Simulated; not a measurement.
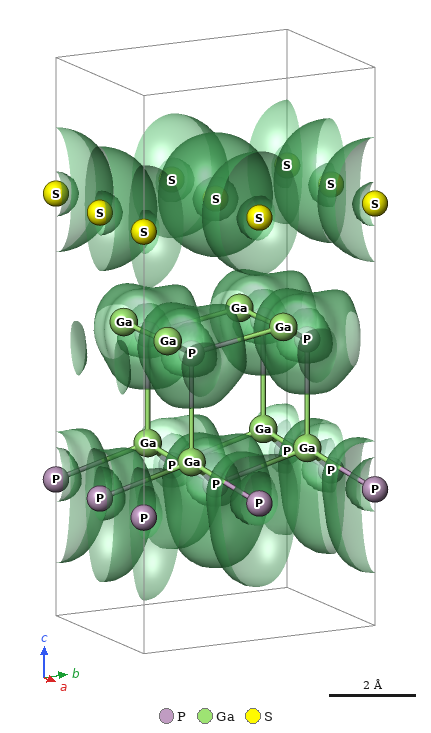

Figure. Ga₂P₂S (slab). Isosurface of the electron localisation function at 0.65 (green), seen slightly off an axis. Core shells and regions of very low density are left out. Sticks mark near contacts.

A point of a scan over the structure, not its minimum; not relaxed (largest force 0.9 eV/Å); PAW files of the earlier set (soft_1); spin-polarised.

The calculation used DFT PBEsol, scalar-relativistic, plane waves, PAW.

In a PAW calculation such maps are meaningful between the atoms, not at the nuclei.

Input file:

```
crystal:
  lattice:
    - [3.8458659565, 0.0, 0.0]
    - [-1.9229329783, 3.3306176179, 0.0]
    - [0.0, 0.0, 20.8887347959]
  atoms:
    - { symbol: P, position: [0.0, 0.0, 0.1914907743] }
    - { symbol: Ga, position: [0.3333333333, 0.6666666667, 0.2290724713] }
    - { symbol: P, position: [0.3333333333, 0.6666666667, 0.3512942673] }
    - { symbol: Ga, position: [0.6666666667, 0.3333333333, 0.3776549836] }
    - { symbol: S, position: [1.0, 0.0, 0.5131347064], spin: 2.0 }
basis:
  ecutwfc: 420
kpoints:
  mp_grid: { grid: [9, 9, 1] }
hamiltonian:
  xc: pbesol
  pseudopotentials: { kind: paw, paw: { folder: soft_1 } }
scf:
  occupations: { method: gaussian, width: 0.05 }
output:
  forces: true
  eigenvalues: true
  populations: true
  write_density: true
  write_potential: true
  elf: true
  volumetric_format: npy
magnetization:
  spin_polarized: true
efield:
  axis: 3
  dipole_correction: true
  ramp_width: 0.04
```

Run with:

```sh
dft run input.yaml --threads 1 --pin off --max-ram 3072MiB --backend cpu --events-out ev --progress --plain --runs-dir out
```

Question: Identify the bonds, lone pairs and shells in this picture.

Answer: At this value the surface marks out one region on P in which the atom's valence shell and bonds are merged, one region wrapped around P (its valence shell) and one region wrapped around S (its valence shell), counted in one cell of 5 atoms. Counts are for one cell; the picture repeats the cell along the surface. Along the contacts the grid gives the following. Ga–P (2.29 Å): the ELF peaks at about 0.90 in the valence shell of P, 0.9 Å from its nucleus, and is about 0.75 at the midpoint. Ga–S (3.60 Å): the ELF is about 0.15 at the midpoint (no localised pair shows between them).

Question: Does the calculation make it a metal, or give it a gap?

Answer: It is metallic or semimetallic at this level of theory: no gap opens.

Cost: the PBEsol single point behind this (5 atoms in its input) took 24 s of wall time on one thread of Intel Xeon 6975P-C (Granite Rapids), with a peak memory of 0.54 GiB. The host was shared with other jobs. The program was a development build.
